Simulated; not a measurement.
**CH₅NOSi: a spread of methods and bases**

How do the results and run time of CH₅NOSi respond when the settings are drawn wide?

Computed with an electronic-structure code, Gaussian basis. Level: the settings change from run to run.

## (1) The molecule

The structure was relaxed beforehand with PBE0-D4 in a triple-zeta def2 set.

SMILES `OC1N[SiH2]1`, 9 atoms, charge 0, spin multiplicity 1.

Atoms are counted from 1 here; the program's logs count them from 0.

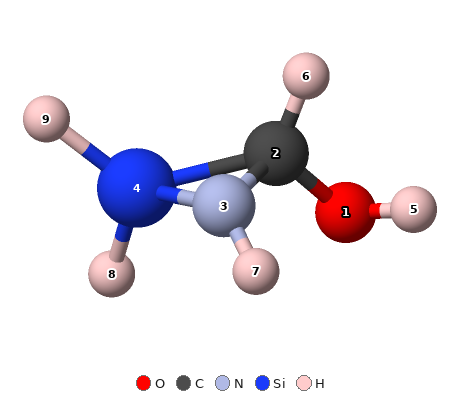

The geometry (oxygen red, carbon dark grey, nitrogen light blue, silicon blue, hydrogen pink); atoms are numbered from 1 in the order of the file.

As a file:

```mol
CH5NOSi
  3D, bonds by distance, orders not assigned

  9  9  0  0  0  0  0  0  0  0999 V2000
   -1.0371    0.5131   -1.1933 O   0  0
   -0.3777    0.5844    0.0367 C   0  0
    1.0585    0.2712    0.0596 N   0  0
    0.1713   -1.0252    0.7555 Si  0  0
   -0.9418    1.3603   -1.6394 H   0  0
   -0.6383    1.4748    0.6101 H   0  0
    1.5785    0.3250   -0.8036 H   0  0
   -0.1506   -2.2386   -0.0280 H   0  0
    0.4258   -1.3114    2.1852 H   0  0
  1  2  8  0
  2  3  8  0
  3  4  8  0
  1  5  8  0
  2  6  8  0
  3  7  8  0
  4  8  8  0
  4  9  8  0
  2  4  8  0
M  END
```

## (2) MP2/def2-mTZVPP

Options: the search for lower states set to light.

in.yaml

```yaml
crystal:
  periodic: [false, false, false]
  atoms:
    - {symbol: O, position_ang: [-1.037053, 0.513070, -1.193253]}
    - {symbol: C, position_ang: [-0.377726, 0.584351, 0.036672]}
    - {symbol: N, position_ang: [1.058454, 0.271180, 0.059625]}
    - {symbol: Si, position_ang: [0.171338, -1.025156, 0.755542]}
    - {symbol: H, position_ang: [-0.941754, 1.360317, -1.639350]}
    - {symbol: H, position_ang: [-0.638305, 1.474848, 0.610098]}
    - {symbol: H, position_ang: [1.578532, 0.325025, -0.803558]}
    - {symbol: H, position_ang: [-0.150648, -2.238619, -0.028042]}
    - {symbol: H, position_ang: [0.425762, -1.311415, 2.185165]}
basis:
  gaussian: {orbitals: def2-mTZVPP}
hamiltonian: {xc: {name: HF}}
correlation: {method: mp2}
scf: {lower_state_search: light}
```

Run with:

```console
> dft run in.yaml --threads 2 --pin off --events-out ev --progress --plain --max-ram 4352MiB
```

Standard output:

```text
Functional definition: HF
  name "HF"
  cite "Fock, Z. Phys. 61, 126 (1930) doi:10.1007/BF01340294"
  parent pbe
  exchange = exact_x
  correlation = 0
1098 factors; integrals over basis functions are off by at most 1.3e-3 eV
mean field evaluation 1: about -12487.3960 eV, gradient 4.0e1 eV
mean field evaluation 2: about -12487.3968 eV, gradient 4.0e1 eV
mean field evaluation 4: about -12490.8823 eV, gradient 3.4e0 eV
mean field evaluation 8: about -12490.9257 eV, gradient 2.7e-4 eV
mean field -12490.92566196 eV, -459.0330514235 hartree, gradient 1.6e-6 eV, S^2 0.000000; 0 other end points of the search recorded, 0 dependent functions left out
8 core orbitals not correlated: weight in the atoms' cores, before any rotation towards them, 1.000 or more for the frozen orbitals, at most 0.000 for the correlated occupied ones
reference -12490.92566196 eV, -459.0330514235 hartree; 12, 12 occupied and 99, 99 virtual orbitals, 1098 factors
second order -17.42730149 eV of doubles, -0.00000000 eV of singles
Total energy: -12508.35296345 eV, -459.6734929406 hartree
```

Wall time 1.4 s (2 threads of Arm Neoverse V1, shared host).

## (3) LC-wPBE/cc-pVTZ

This run has unrestricted orbitals, high accuracy.

in.yaml: that of step 2 with these lines changed.

```diff
@@ -13,5 +13,6 @@
 basis:
-  gaussian: {orbitals: def2-mTZVPP}
-hamiltonian: {xc: {name: HF}}
-correlation: {method: mp2}
-scf: {lower_state_search: light}
+  gaussian: {orbitals: cc-pVTZ}
+magnetization: {spin_polarized: true, initial_magnetization: 0}
+hamiltonian: {xc: {name: LC-wPBE}}
+accuracy: high
+output: {forces: true}
```

Launched as before.

Standard output:

```text
Functional definition: LC-wPBE
  name "LC-wPBE"
  cite "Vydrov & Scuseria, J. Chem. Phys. 125, 234109 (2006) doi:10.1063/1.2409292"
  cite "Heyd & Scuseria, J. Chem. Phys. 120, 7274 (2004) doi:10.1063/1.1668634"
  cite "Ernzerhof & Perdew, J. Chem. Phys. 109, 3313 (1998) doi:10.1063/1.476928"
  cite "Perdew, Burke & Ernzerhof, Phys. Rev. Lett. 77, 3865 (1996) doi:10.1103/PhysRevLett.77.3865"
  parent pbe
  parameter omega = 0.4/bohr
  exchange = pbe_x_sr(omega) + exact_x_lr(omega)
  correlation = pbe_c
3471 factors; integrals over basis functions are off by at most 3.3e-9 eV
637 factors; integrals over basis functions are off by at most 2.3e-9 eV
mean field evaluation 1: about -12522.9265 eV, gradient 3.9e1 eV
mean field evaluation 2: about -12523.3885 eV, gradient 3.8e1 eV
mean field evaluation 4: about -12528.4943 eV, gradient 1.0e0 eV
mean field evaluation 8: about -12528.4962 eV, gradient 4.2e-2 eV
mean field evaluation 16: about -12528.4962 eV, gradient 1.5e-5 eV
mean field -12528.49618832 eV, -460.4137428009 hartree, gradient 5.7e-8 eV, S^2 0.000000; 0 other end points of the search recorded, 0 dependent functions left out
the calculation of the forces begins
reference -12528.49618832 eV, -460.4137428009 hartree; 20, 20 occupied and 174, 174 virtual orbitals, 3471 factors
Total energy: -12528.49618832 eV, -460.4137428009 hartree
Atom 0 at    -1.037053     0.513070    -1.193253 Å, force     0.039060     0.089240    -0.086352 eV/Å
Atom 1 at    -0.377726     0.584351     0.036672 Å, force     0.021340    -0.111629     0.258444 eV/Å
Atom 2 at     1.058454     0.271180     0.059625 Å, force     0.022745    -0.041117    -0.183789 eV/Å
Atom 3 at     0.171338    -1.025156     0.755542 Å, force    -0.023641     0.160844    -0.067315 eV/Å
Atom 4 at    -0.941754     1.360317    -1.639350 Å, force    -0.007256    -0.098913     0.046932 eV/Å
Atom 5 at    -0.638305     1.474848     0.610098 Å, force     0.021679    -0.049961    -0.057018 eV/Å
Atom 6 at     1.578532     0.325025    -0.803558 Å, force    -0.051464     0.017348     0.103918 eV/Å
Atom 7 at    -0.150648    -2.238619    -0.028042 Å, force     0.014358     0.028108     0.021703 eV/Å
Atom 8 at     0.425762    -1.311415     2.185165 Å, force    -0.036822     0.006081    -0.036524 eV/Å
Dipole moment:     0.079169     0.115767    -0.094180 e Å
```

Wall time 27 s (2 threads of Arm Neoverse V1, shared host); peak memory 1.2 GiB.

Largest force 0.282 eV/Å, dipole 0.81 D, ⟨S²⟩ 0.000.

## (4) HSE06/pcseg-2

Options: density fitting with def2-universal-jkfit, a point charge of 2.00 e beside it, D3(BJ) dispersion, the search for lower states set to light.

in.yaml: that of step 3 with these lines changed.

```diff
@@ -13,6 +13,5 @@
 basis:
-  gaussian: {orbitals: cc-pVTZ}
-magnetization: {spin_polarized: true, initial_magnetization: 0}
-hamiltonian: {xc: {name: LC-wPBE}}
-accuracy: high
+  gaussian: {orbitals: pcseg-2, fitting: {mean_field: def2-universal-jkfit}, point_charges: [{charge: 2.00, position_ang: [4.163, 0.741, -0.246]}]}
+hamiltonian: {xc: {name: HSE06}, dispersion: d3bj}
+scf: {lower_state_search: light}
 output: {forces: true}
```

The command is unchanged.

Standard output:

```text
Functional definition: HSE06
  name "HSE06"
  cite "Heyd, Scuseria & Ernzerhof, J. Chem. Phys. 118, 8207 (2003) doi:10.1063/1.1564060"
  cite "Krukau, Vydrov, Izmaylov & Scuseria, J. Chem. Phys. 125, 224106 (2006) doi:10.1063/1.2404663"
  cite "Heyd & Scuseria, J. Chem. Phys. 120, 7274 (2004) doi:10.1063/1.1668634"
  cite "Ernzerhof & Perdew, J. Chem. Phys. 109, 3313 (1998) doi:10.1063/1.476928"
  cite "Perdew, Burke & Ernzerhof, Phys. Rev. Lett. 77, 3865 (1996) doi:10.1103/PhysRevLett.77.3865"
  parent pbe
  parameter a = 0.25
  parameter omega = 0.11/bohr
  # The whole range is PBE's own exchange, as in plane waves. The composition of these papers is wPBEh.
  exchange = pbe_x - a*pbe_x_sr(omega) + a*exact_x_sr(omega)
  correlation = pbe_c
447 factors; integrals over basis functions are off by at most 1.2e0 eV
447 factors; integrals over basis functions are off by at most 1.8e-7 eV
mean field evaluation 1: about -12515.6763 eV, gradient 7.2e1 eV
mean field evaluation 2: about -12471.3250 eV, gradient 1.4e2 eV
mean field evaluation 4: about -12526.3053 eV, gradient 8.0e0 eV
mean field evaluation 8: about -12526.4567 eV, gradient 7.0e-2 eV
mean field evaluation 16: about -12526.4579 eV, gradient 4.9e-5 eV
mean field -12526.45793250 eV, -460.3388382812 hartree, gradient 4.9e-5 eV, S^2 0.000000; 0 other end points of the search recorded, 0 dependent functions left out
the calculation of the forces begins
reference -12526.45798068 eV, -460.3388400518 hartree; 20, 20 occupied and 174, 174 virtual orbitals, 447 factors
Total energy: -12526.56223843 eV, -460.3426714534 hartree
Atom 0 at    -1.037053     0.513070    -1.193253 Å, force     1.114796    -0.164610     0.845260 eV/Å
Atom 1 at    -0.377726     0.584351     0.036672 Å, force    -1.463552     0.856622    -0.538728 eV/Å
Atom 2 at     1.058454     0.271180     0.059625 Å, force     3.533531     0.507807    -0.150499 eV/Å
Atom 3 at     0.171338    -1.025156     0.755542 Å, force    -1.039948    -1.298844     0.565149 eV/Å
Atom 4 at    -0.941754     1.360317    -1.639350 Å, force    -0.319326     0.088798    -0.042688 eV/Å
Atom 5 at    -0.638305     1.474848     0.610098 Å, force     0.084384    -0.120162     0.005037 eV/Å
Atom 6 at     1.578532     0.325025    -0.803558 Å, force    -0.297911    -0.239219    -0.803089 eV/Å
Atom 7 at    -0.150648    -2.238619    -0.028042 Å, force     0.171313     0.197063    -0.089544 eV/Å
Atom 8 at     0.425762    -1.311415     2.185165 Å, force     0.052696     0.252840    -0.133709 eV/Å
Dipole moment:    -0.953714    -0.198951     0.114357 e Å
```

It took 3.7 s on 2 threads of Arm Neoverse V1, shared host.

Largest force 3.573 eV/Å, dipole 4.71 D.

## (5) PBE-QIDH/def2-TZVP

Set apart from the defaults: charge +1, multiplicity 2, the search for lower states set to full.

in.yaml: that of step 4 with these lines changed.

```diff
@@ -13,5 +13,7 @@
 basis:
-  gaussian: {orbitals: pcseg-2, fitting: {mean_field: def2-universal-jkfit}, point_charges: [{charge: 2.00, position_ang: [4.163, 0.741, -0.246]}]}
-hamiltonian: {xc: {name: HSE06}, dispersion: d3bj}
-scf: {lower_state_search: light}
+  gaussian: {orbitals: def2-TZVP}
+total_charge: 1
+magnetization: {spin_polarized: true, initial_magnetization: 1}
+hamiltonian: {xc: {name: PBE-QIDH}}
+scf: {lower_state_search: full}
 output: {forces: true}
```

Same command.

Standard output:

```text
Functional definition: PBE-QIDH
  name "PBE-QIDH"
  cite "Brémond, Sancho-García, Pérez-Jiménez & Adamo, J. Chem. Phys. 141, 031101 (2014) doi:10.1063/1.4890314"
  cite "Perdew, Burke & Ernzerhof, Phys. Rev. Lett. 77, 3865 (1996) doi:10.1103/PhysRevLett.77.3865"
  parameter a = 3^(-1/3)
  parameter c = 1/3
  exchange = (1 - a)*pbe_x + a*exact_x
  correlation = (1 - c)*pbe_c + c*(mp2_os + mp2_ss)
1075 factors; integrals over basis functions are off by at most 1.2e-3 eV
mean field evaluation 1: about -12492.3811 eV, gradient 5.2e1 eV
mean field evaluation 2: about -12492.5840 eV, gradient 5.2e1 eV
mean field evaluation 4: about -12505.6097 eV, gradient 4.7e0 eV
mean field evaluation 8: about -12506.2251 eV, gradient 7.4e-1 eV
mean field evaluation 16: about -12506.2419 eV, gradient 1.9e-2 eV
mean field evaluation 32: about -12506.2419 eV, gradient 7.8e-6 eV
mean field evaluation 64: about -12506.1781 eV, gradient 1.2e0 eV
mean field evaluation 96: about -12505.3034 eV, gradient 4.3e0 eV
mean field evaluation 128: about -12506.2419 eV, gradient 6.7e-6 eV
mean field evaluation 160: about -12506.2419 eV, gradient 1.3e-5 eV
mean field -12506.24193185 eV, -459.5959139603 hartree, gradient 7.8e-6 eV, S^2 0.764426; 7 other end points of the search recorded, 0 dependent functions left out
8 core orbitals not correlated: weight in the atoms' cores, before any rotation towards them, 1.000 or more for the frozen orbitals, at most 0.000 for the correlated occupied ones
reference -12506.24194378 eV, -459.5959143986 hartree; 12, 11 occupied and 140, 141 virtual orbitals, 1075 factors
second order -20.99774186 eV of doubles, -0.00000000 eV of singles
the calculation of the forces begins
Total energy: -12513.24119106 eV, -459.8531319921 hartree
Atom 0 at    -1.037053     0.513070    -1.193253 Å, force     1.780826     0.025392     1.745914 eV/Å
Atom 1 at    -0.377726     0.584351     0.036672 Å, force    -0.070112     2.185053    -2.923840 eV/Å
Atom 2 at     1.058454     0.271180     0.059625 Å, force    -1.236973     0.493124    -0.144848 eV/Å
Atom 3 at     0.171338    -1.025156     0.755542 Å, force     0.530868    -3.041002     1.546264 eV/Å
Atom 4 at    -0.941754     1.360317    -1.639350 Å, force    -0.487269     0.221641    -0.218812 eV/Å
Atom 5 at    -0.638305     1.474848     0.610098 Å, force    -0.227090    -0.501861     0.754468 eV/Å
Atom 6 at     1.578532     0.325025    -0.803558 Å, force    -0.136835    -0.294172    -0.544359 eV/Å
Atom 7 at    -0.150648    -2.238619    -0.028042 Å, force     0.196559     0.372893    -0.035680 eV/Å
Atom 8 at     0.425762    -1.311415     2.185165 Å, force    -0.349974     0.538933    -0.179108 eV/Å
Dipole moment:     0.248927     0.163623     0.074427 e Å
```

Run time: 44 s. Hardware: 2 threads of Arm Neoverse V1, shared host; peak memory 0.83 GiB.

Largest force 3.651 eV/Å, ⟨S²⟩ 0.764.

## (6) RPBE/cc-pVDZ

Options: unrestricted orbitals, D4 dispersion, high accuracy, the search for lower states set to full.

in.yaml: that of step 5 with these lines changed.

```diff
@@ -13,6 +13,6 @@
 basis:
-  gaussian: {orbitals: def2-TZVP}
-total_charge: 1
-magnetization: {spin_polarized: true, initial_magnetization: 1}
-hamiltonian: {xc: {name: PBE-QIDH}}
+  gaussian: {orbitals: cc-pVDZ}
+magnetization: {spin_polarized: true, initial_magnetization: 0}
+hamiltonian: {xc: {name: RPBE}, dispersion: d4}
+accuracy: high
 scf: {lower_state_search: full}
```

Same command.

Standard output:

```text
Functional definition: RPBE
  name "RPBE"
  cite "Hammer, Hansen & Nørskov, Phys. Rev. B 59, 7413 (1999) doi:10.1103/PhysRevB.59.7413"
  cite "Perdew, Burke & Ernzerhof, Phys. Rev. Lett. 77, 3865 (1996) doi:10.1103/PhysRevLett.77.3865"
  parameter kappa = 0.804
  parameter beta = 0.06672455060314922
  exchange = rpbe_x(kappa = kappa, mu = beta*pi^2/3)
  correlation = pbe_c(beta = beta)
2011 factors; integrals over basis functions are off by at most 3.6e-9 eV
mean field evaluation 1: about -12521.3832 eV, gradient 4.7e1 eV
mean field evaluation 2: about -12521.3754 eV, gradient 4.7e1 eV
mean field evaluation 4: about -12529.6989 eV, gradient 1.4e1 eV
mean field evaluation 8: about -12530.8453 eV, gradient 5.4e-1 eV
mean field evaluation 16: about -12530.8452 eV, gradient 7.8e-5 eV
mean field evaluation 32: about -12500.3356 eV, gradient 3.3e1 eV
mean field -12530.84523744 eV, -460.5000687638 hartree, gradient 5.2e-8 eV, S^2 0.000000; 0 other end points of the search recorded, 0 dependent functions left out
the calculation of the forces begins
reference -12530.84524082 eV, -460.5000688883 hartree; 20, 20 occupied and 65, 65 virtual orbitals, 2011 factors
Total energy: -12531.48148203 eV, -460.5234503215 hartree
Atom 0 at    -1.037053     0.513070    -1.193253 Å, force    -0.541995    -0.973165    -0.317071 eV/Å
Atom 1 at    -0.377726     0.584351     0.036672 Å, force    -0.097694     0.454516    -0.238566 eV/Å
Atom 2 at     1.058454     0.271180     0.059625 Å, force     0.770289     0.916156     0.286511 eV/Å
Atom 3 at     0.171338    -1.025156     0.755542 Å, force    -0.443946    -1.233719     0.567369 eV/Å
Atom 4 at    -0.941754     1.360317    -1.639350 Å, force     0.141151     0.749745    -0.272801 eV/Å
Atom 5 at    -0.638305     1.474848     0.610098 Å, force    -0.144171     0.515743     0.429039 eV/Å
Atom 6 at     1.578532     0.325025    -0.803558 Å, force     0.347447     0.008189    -0.647623 eV/Å
Atom 7 at    -0.150648    -2.238619    -0.028042 Å, force    -0.140646    -0.355733    -0.236079 eV/Å
Atom 8 at     0.425762    -1.311415     2.185165 Å, force     0.109564    -0.081733     0.429220 eV/Å
Dipole moment:     0.070128     0.189848    -0.166905 e Å
```

Wall time 8 s (2 threads of Arm Neoverse V1, shared host).

Largest force 1.429 eV/Å, dipole 1.26 D, ⟨S²⟩ 0.000.

## (7) MP2/STO-3G

This run has multiplicity 3, atoms shaken by 0.15 Å.

in.yaml

```yaml
crystal:
  periodic: [false, false, false]
  atoms:
    - {symbol: O, position_ang: [-1.101756, 0.555064, -1.184742]}
    - {symbol: C, position_ang: [-0.519033, 0.690376, 0.170665]}
    - {symbol: N, position_ang: [1.325114, 0.094086, -0.083848]}
    - {symbol: Si, position_ang: [0.052062, -0.975484, 0.708544]}
    - {symbol: H, position_ang: [-1.065506, 1.354838, -1.651189]}
    - {symbol: H, position_ang: [-0.573946, 1.482634, 0.614958]}
    - {symbol: H, position_ang: [1.604212, 0.446927, -0.697243]}
    - {symbol: H, position_ang: [-0.216437, -2.207814, 0.093943]}
    - {symbol: H, position_ang: [0.412834, -1.550657, 2.033928]}
basis:
  gaussian: {orbitals: STO-3G}
magnetization: {spin_polarized: true, initial_magnetization: 2}
hamiltonian: {xc: {name: HF}}
correlation: {method: mp2}
output: {forces: true}
```

Launched as before.

Standard output:

```text
Functional definition: HF
  name "HF"
  cite "Fock, Z. Phys. 61, 126 (1930) doi:10.1007/BF01340294"
  parent pbe
  exchange = exact_x
  correlation = 0
375 factors; integrals over basis functions are off by at most 3.8e-5 eV
mean field evaluation 1: about -12323.6914 eV, gradient 2.0e1 eV
mean field evaluation 2: about -12323.8974 eV, gradient 2.0e1 eV
mean field evaluation 4: about -12328.3459 eV, gradient 3.2e0 eV
mean field evaluation 8: about -12328.6591 eV, gradient 2.8e-1 eV
mean field evaluation 16: about -12328.8113 eV, gradient 2.7e-2 eV
mean field evaluation 32: about -12324.4933 eV, gradient 1.1e1 eV
mean field evaluation 64: about -12328.6052 eV, gradient 2.7e-1 eV
mean field -12328.81127081 eV, -453.0754574337 hartree, gradient 2.0e-6 eV, S^2 2.043703; 8 other end points of the search recorded, 0 dependent functions left out
8 core orbitals not correlated: weight in the atoms' cores, before any rotation towards them, 0.999 or more for the frozen orbitals, at most 0.000 for the correlated occupied ones
reference -12328.81127081 eV, -453.0754574337 hartree; 13, 11 occupied and 8, 10 virtual orbitals, 375 factors
second order -3.49165355 eV of doubles, -0.00000000 eV of singles
the calculation of the forces begins
Total energy: -12332.30292435 eV, -453.2037733349 hartree
Atom 0 at    -1.101756     0.555064    -1.184742 Å, force    -0.360548    -6.132076     3.888917 eV/Å
Atom 1 at    -0.519033     0.690376     0.170665 Å, force    -4.479490   -10.363564    -7.342285 eV/Å
Atom 2 at     1.325114     0.094086    -0.083848 Å, force    -9.279791   -19.266778    27.946423 eV/Å
Atom 3 at     0.052062    -0.975484     0.708544 Å, force     2.029899     2.345181     0.523612 eV/Å
Atom 4 at    -1.065506     1.354838    -1.651189 Å, force     0.806510     5.785715    -2.040571 eV/Å
Atom 5 at    -0.573946     1.482634     0.614958 Å, force    -1.161479    11.111043     6.689615 eV/Å
Atom 6 at     1.604212     0.446927    -0.697243 Å, force    12.851392    15.531305   -27.575807 eV/Å
Atom 7 at    -0.216437    -2.207814     0.093943 Å, force    -0.352939    -0.511905    -1.446389 eV/Å
Atom 8 at     0.412834    -1.550657     2.033928 Å, force    -0.053553     1.501078    -0.643514 eV/Å
Dipole moment:     0.108723     0.003991     0.118042 e Å
```

Run time: 0.8 s. Hardware: 2 threads of Arm Neoverse V1, shared host.

Largest force 35.190 eV/Å, dipole 0.77 D, ⟨S²⟩ 2.044.

## (8) B3LYP/STO-3G

Set apart from the defaults: D3(BJ) with three-body dispersion, high accuracy.

in.yaml

```yaml
crystal:
  periodic: [false, false, false]
  atoms:
    - {symbol: O, position_ang: [-1.037053, 0.513070, -1.193253]}
    - {symbol: C, position_ang: [-0.377726, 0.584351, 0.036672]}
    - {symbol: N, position_ang: [1.058454, 0.271180, 0.059625]}
    - {symbol: Si, position_ang: [0.171338, -1.025156, 0.755542]}
    - {symbol: H, position_ang: [-0.941754, 1.360317, -1.639350]}
    - {symbol: H, position_ang: [-0.638305, 1.474848, 0.610098]}
    - {symbol: H, position_ang: [1.578532, 0.325025, -0.803558]}
    - {symbol: H, position_ang: [-0.150648, -2.238619, -0.028042]}
    - {symbol: H, position_ang: [0.425762, -1.311415, 2.185165]}
basis:
  gaussian: {orbitals: STO-3G}
hamiltonian: {xc: {name: B3LYP}, dispersion: d3bjatm}
accuracy: high
output: {forces: true}
```

The command is unchanged.

Standard output:

```text
Functional definition: B3LYP
  name "B3LYP"
  cite "Stephens, Devlin, Chabalowski & Frisch, J. Phys. Chem. 98, 11623 (1994) doi:10.1021/j100096a001"
  cite "Becke, Phys. Rev. A 38, 3098 (1988) doi:10.1103/PhysRevA.38.3098"
  cite "Lee, Yang & Parr, Phys. Rev. B 37, 785 (1988) doi:10.1103/PhysRevB.37.785"
  cite "Vosko, Wilk & Nusair, Can. J. Phys. 58, 1200 (1980) doi:10.1139/p80-159"
  parameter a0 = 0.2
  parameter ax = 0.72
  parameter ac = 0.81
  exchange = (1 - a0 - ax)*slater_x + ax*b88_x + a0*exact_x
  correlation = (1 - ac)*vwn_rpa_c + ac*lyp_c
606 factors; integrals over basis functions are off by at most 2.5e-9 eV
mean field evaluation 1: about -12375.8255 eV, gradient 2.7e1 eV
mean field evaluation 2: about -12375.0722 eV, gradient 3.2e1 eV
mean field evaluation 4: about -12378.1155 eV, gradient 1.1e0 eV
mean field evaluation 8: about -12378.0763 eV, gradient 2.3e-2 eV
mean field evaluation 16: about -12378.0763 eV, gradient 3.3e-7 eV
mean field -12378.07629125 eV, -454.8859135421 hartree, gradient 9.5e-9 eV, S^2 0.000000; 0 other end points of the search recorded, 0 dependent functions left out
the calculation of the forces begins
reference -12378.07632359 eV, -454.8859147305 hartree; 20, 20 occupied and 9, 9 virtual orbitals, 606 factors
Total energy: -12378.36409201 eV, -454.8964900247 hartree
Atom 0 at    -1.037053     0.513070    -1.193253 Å, force    -1.951598    -3.887179    -0.573346 eV/Å
Atom 1 at    -0.377726     0.584351     0.036672 Å, force    -0.130312     0.213013     0.689059 eV/Å
Atom 2 at     1.058454     0.271180     0.059625 Å, force     1.270429     0.386891     1.976743 eV/Å
Atom 3 at     0.171338    -1.025156     0.755542 Å, force    -0.452240    -1.492924     0.538282 eV/Å
Atom 4 at    -0.941754     1.360317    -1.639350 Å, force     0.610388     3.345657    -1.201486 eV/Å
Atom 5 at    -0.638305     1.474848     0.610098 Å, force    -0.234047     0.716884     0.709508 eV/Å
Atom 6 at     1.578532     0.325025    -0.803558 Å, force     0.858808    -0.100357    -1.800744 eV/Å
Atom 7 at    -0.150648    -2.238619    -0.028042 Å, force     0.146172     0.631500     0.429520 eV/Å
Atom 8 at     0.425762    -1.311415     2.185165 Å, force    -0.117599     0.186516    -0.767536 eV/Å
Dipole moment:     0.018287    -0.023132    -0.073720 e Å
```

Run time: 1.9 s. Hardware: 2 threads of Arm Neoverse V1, shared host.

Largest force 4.387 eV/Å, dipole 0.38 D.

[end of part 1 of 2]
